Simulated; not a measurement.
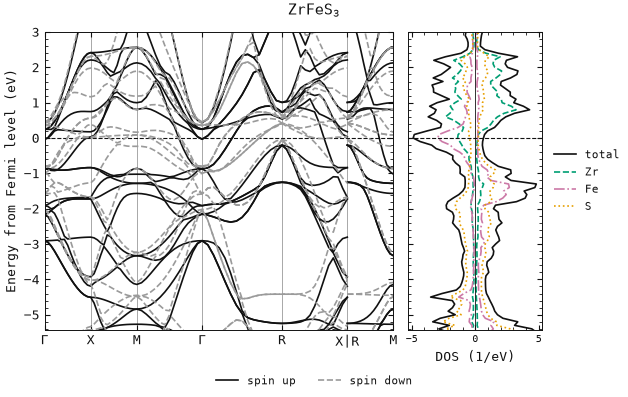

Band structure and density of states. Energies are counted from the Fermi level. The partial curves are projected on Löwdin-orthogonalised atomic shells. Spin-down states are drawn negative.

> Which Bravais lattice do the labels of the path belong to?

A simple cubic lattice: the path Γ–X–M–Γ–R–X|R–M runs through the special points of its Brillouin zone.

The material is ZrFeS3, space group Pm-3m (No. 221), 5 atoms in the cell.

Computed with an electronic-structure code: DFT PBE, scalar-relativistic, plane waves, PAW, spin-polarised, 8×8×8 k mesh, 420 eV cutoff, Gaussian smearing of 0.1 eV.

> Does this material conduct, going by its bands?

A metal: bands cross the Fermi level along this path.

The structure is an invented one, so it need not be a known or stable phase.

Time and hardware: the run behind this (5 atoms in its input, 2 SCF iterations) needed 47 s of wall time on one thread of Intel Xeon 6975P-C (Granite Rapids). The host was shared, so the time is rough. The program was a development build.
